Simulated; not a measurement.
## BaTiO3: convergence and level of theory in optics

How far do the settings move the optical read-outs of BaTiO3?

Main program and level: unnamed code; DFT, PBE, plane-wave PAW, default files, scalar-relativistic, independent-particle optical response without local fields.

### Step 1. The starting structure

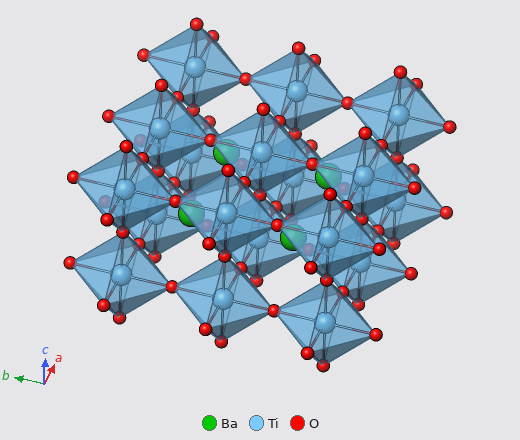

The starting structure, seen from a free direction (barium green, titanium blue, oxygen red). 2×2×1 cells are drawn. Some periodic images of atoms are drawn too.

### Step 2. Spectrum

With the density converged, the vertical transitions are summed over the zone.

input.yaml

```yaml
crystal:
  lattice:
    - [4.006, 0.0, 0.0]
    - [0.0, 4.006, 0.0]
    - [0.0, 0.0, 4.006]
  atoms:
    - { symbol: Ba, position: [0.5, 0.5, 0.5] }
    - { symbol: Ti, position: [0.0, 0.0, 0.0] }
    - { symbol: O, position: [0.0, 0.0, 0.5] }
    - { symbol: O, position: [0.0, 0.5, 0.0] }
    - { symbol: O, position: [0.5, 0.0, 0.0] }
kpoints:
  mp_grid: { grid: [6, 6, 6] }
scf:
  occupations: { method: fixed }
hamiltonian:
  xc: pbe
  pseudopotentials: { kind: paw }
output:
  optics:
    e_range: [0, 20]
    de: 0.05
    sigma: 0.1
    nscf_kmesh: { grid: [6, 6, 6] }
    bands: { spectra_wanted_up_to: 20 }
```

Command:

```console
dft run input.yaml --threads 4 --pin off --max-ram 8192MiB --backend cpu --events-out ev --progress --plain --runs-dir out
```

Numbers of over 12 decimals in the logs are rounded to 6 here.

The program printed:

```text
[...]
Crystal: 5 atoms, lattice volume = 64.288 Å³
Basis set: ecut = 420 eV, 1237 PW (Γ)
Bands: 25, of which v1, the nominal top of the filled ones, is band 20 counted from 1 (19 counted from 0)
[...]
Space group: Pm-3m (ITA 221), of the structure as read, at distance tolerance 4.0e-5 Å
k-points: 20 of 216
[...]
preconditioner: auto → Resta (q_TF=auto, 2.521 Å⁻¹)  ε∞=5.9  [insulator: Δε(μ)=1.791 eV  Ē_g=11.812 eV  n_scr=18 (ndim 8)  ℏωp=26.2 eV  f_vac=0.000  ε∞_Penn≈5.9]
[...]
SCF 1 converged in 9 iterations: F = -10159.562211 eV  dr2 = 1.75e-12
[...]
SCF converged after 9 iterations
Free energy (F): -10159.562211 eV
[...]
Fermi energy:    10.266221 eV
[...]
(head of the table of spectra)
# eps_inf(xx yy zz) = 6.835519 6.835519 6.835519
# eps_inf_bands = all
# eps_inf_summed_bands(xx yy zz) = 6.755895 6.755895 6.755895
# eps_inf_completed(xx yy zz) = 6.835519 6.835519 6.835519
# k_sum = mesh_cells
# eps2_relative_error = 0.0012
# eps_inf_relative_error = 0.0039
# f_sum_n_eff(xx yy zz) = 26.481753 26.481753 26.481753 of n_electrons = 40.000000
# f_sum_n_eff_momentum_only(xx yy zz) = 23.097170 23.097170 23.097170
# n_bands = 56
# n_bands_set_by = photon_energy
# valid_up_to_ev = 26.979142
# evaluated_top_ev = 87.950000
# all_electron_strengths = true
# band_completion = completed
# lanczos_steps = 7
# wanted_up_to_ev = 20.000000
# change_inside_cells = 0.0009 (estimated)
```

Wall time 14 s (4 threads of Intel Xeon Platinum 8259CL at 2.50GHz (Skylake/Cascade Lake), shared host); peak memory 0.87 GiB.

Read-outs, printed or worked out from the files:

| Quantity | Value |
| --- | --- |
| electronic dielectric constant ε∞, mean over x, y and z (by symmetry where fewer were run) | 6.836 |
| absorption onset, first axis (α over 10⁴ cm⁻¹, or the direct gap if that lies higher) | 1.933 eV |
| main peak of Im epsilon, first axis | 4.251 eV |
| centre of weight of the strongest loss peak in the window | 13.36 eV |
| photocurrent from vertical transitions in a film 500 nm thick on a perfect mirror (two passes), AM1.5G, no front reflection, all carriers collected | 15.83 mA/cm² |
| least direct gap on the mesh | 1.913 eV |
| bands summed | 56 |
| spectra valid up to | 26.98 eV |
| program's estimate of the k-sum error in Im epsilon | 0.12 % |
| electrons in the f-sum | 26.48 |

Table of Im ε, any direction by photon energy; read off at these points:

```tsv
photon energy (eV)	Im ε, any direction
1.0	0
2.0	0.578
3.0	4.12
4.0	9.59
4.2	9.67
5.0	3.56
6.0	2.52
7.0	4.64
8.0	3.83
8.8	5.41
9.0	4.80
10.0	4.71
11.0	3.58
12.0	2.68
13.0	1.17
14.0	0.768
15.0	0.446
16.0	1.16
17.0	2.10
18.0	4.14
19.0	5.05
20.0	2.22
```

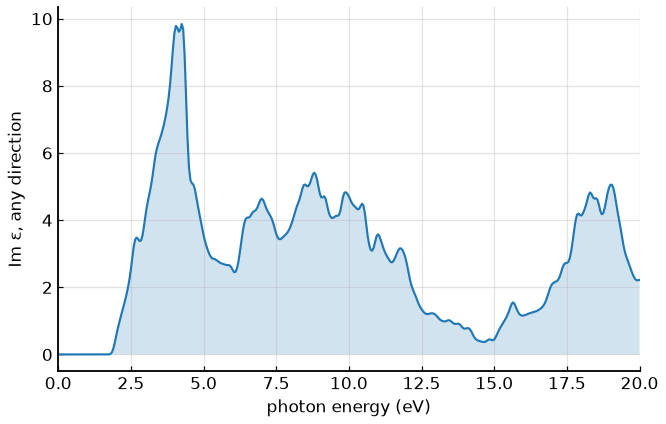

Im ε, any direction, plotted against photon energy.

The most distinct maxima of the Im ε, any direction lie at 4.25, 7.00, 8.80 and 19.05 eV, the highest at 4.25 eV. 

### Step 3. Spin-orbit coupling

Does spin-orbit coupling matter here? It needs spinor wave functions, so it costs several times more.

This step: DFT, PBE, plane-wave PAW, default files, with spin-orbit coupling, independent-particle optical response without local fields.

input.yaml, as its differences from that of step 2:

```diff
@@ -17,3 +17,6 @@
   xc: pbe
-  pseudopotentials: { kind: paw }
+  pseudopotentials: { kind: paw_fr }
+magnetization:
+  noncollinear: true
+  spin_orbit: true
 output:
```

The program printed:

```text
[...]
Crystal: 5 atoms, lattice volume = 64.288 Å³
Basis set: ecut = 420 eV, 1237 PW (Γ)
Bands: 50, of which v1, the nominal top of the filled ones, is band 40 counted from 1 (39 counted from 0)
[...]
k-points: 20 of 216
[...]
SCF 1 converged in 12 iterations: F = -10164.396732 eV  dr2 = 2.72e-13
[...]
SCF converged after 12 iterations
Magnetization: |M| = 0.0000 μB,  M = (+0.0000, +0.0000, +0.0000) μB
[...]
Free energy (F): -10164.396732 eV
[...]
Fermi energy:    10.270669 eV
[...]
(head of the table of spectra)
# eps_inf(xx yy zz) = 6.836507 6.836507 6.836507
# eps_inf_bands = all
# eps_inf_summed_bands(xx yy zz) = 6.753123 6.753123 6.753123
# eps_inf_completed(xx yy zz) = 6.836507 6.836507 6.836507
# k_sum = mesh_cells
# eps2_relative_error = 0.0012
# eps_inf_relative_error = 0.0039
# f_sum_n_eff(xx yy zz) = 26.294220 26.294220 26.294220 of n_electrons = 40.000000
# f_sum_n_eff_momentum_only(xx yy zz) = 22.937945 22.937945 22.937945
# n_bands = 110
# n_bands_set_by = photon_energy
# valid_up_to_ev = 26.678861
# evaluated_top_ev = 87.350000
# all_electron_strengths = true
# band_completion = completed
# lanczos_steps = 7
# wanted_up_to_ev = 20.000000
# change_inside_cells = 0.0010 (estimated)
```

Wall time 86 s (4 threads); peak memory 2.1 GiB.

Read-outs, printed or worked out from the files:

| Item | Value |
| --- | --- |
| electronic dielectric constant ε∞, mean over x, y and z (by symmetry where fewer were run) | 6.837 |
| absorption onset, first axis (α over 10⁴ cm⁻¹, or the direct gap if that lies higher) | 1.921 eV |
| main peak of Im epsilon, first axis | 4.238 eV |
| centre of weight of the strongest loss peak in the window | 13.25 eV |
| photocurrent from vertical transitions in a film 500 nm thick on a perfect mirror (two passes), AM1.5G, no front reflection, all carriers collected | 16.58 mA/cm² |
| least direct gap on the mesh | 1.855 eV |
| bands summed | 110 |
| spectra valid up to | 26.68 eV |
| electrons in the f-sum | 26.29 |

The runs together. Table of Im ε by photon energy; read off at these points:

```tsv
photon energy (eV)	base run	spin-orbit coupling
1.0	0	0
2.0	0.578	0.582
3.0	4.12	4.12
4.0	9.59	9.64
4.2	9.67	9.79
5.0	3.56	3.56
6.0	2.52	2.54
7.0	4.64	4.62
8.0	3.83	3.83
8.8	5.41	5.34
9.0	4.80	4.99
10.0	4.71	4.70
11.0	3.58	3.56
12.0	2.68	2.63
13.0	1.17	1.10
14.0	0.768	0.801
15.0	0.446	0.844
16.0	1.16	1.16
17.0	2.10	1.87
18.0	4.14	4.02
19.0	5.05	3.11
20.0	2.22	2.85
```

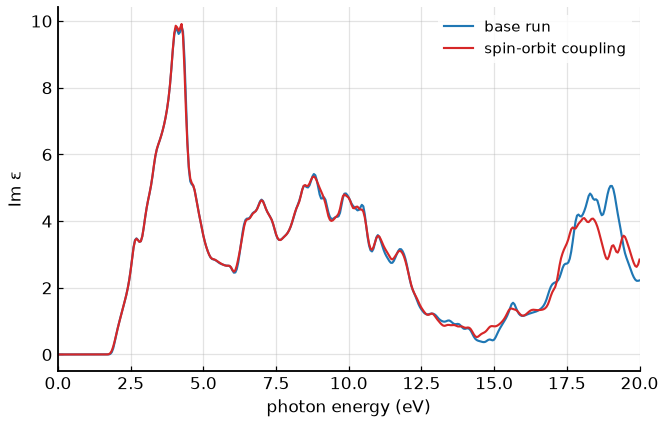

Im ε, plotted against photon energy.

ε∞ stays at 6.84, the least direct gap goes from 1.91 to 1.86 eV, the onset goes from 1.93 to 1.92 eV and the main peak goes from 4.25 to 4.24 eV, at 6.0 times the base run's time.

### Step 4. Results

```yaml
electronic_dielectric_constant_eps_infinity_mean_over_x_y_and_z_by_symmetry_where_fewer_were_run_independent_particles: 6.84
absorption_onset_first_axis_alpha_over_1e4_cm_minus1_or_the_direct_gap_if_that_lies_higher: 1.93 eV
main_peak_of_im_epsilon_first_axis: 4.25 eV
centre_of_weight_of_the_strongest_loss_peak_in_the_window_first_axis: 13.4 eV
photocurrent_from_vertical_transitions_in_a_film_500_nm_thick_on_a_perfect_mirror_two_passes_am1p5g_no_front_reflection_all_carriers_collected: 15.8 mA/cm²
```

**Reading.** ε∞ changes by under 1 % in “spin-orbit coupling”. Absorption passes 10⁴ cm⁻¹ from the direct gap on, 1.91 eV, inside the visible range. Excitons and phonon-assisted transitions are missing, and so are local fields; PBE gaps are as a rule too small, which pulls the onset down and ε∞ up. In the base run ε includes the program's bounded estimate of what the bands above those summed add. Spin-orbit coupling is left out of the base run although heavy atoms are present.

[Logs are printed without paths, hosts, clocks, repeated set-up lines and the standing remarks that a program may print on its own settings, such as how far it seeks lower states.]

[Hosts, paths, dates, database ids (printed as entryN), source tags and the programs' standing remarks are cut or masked in the printed files.]
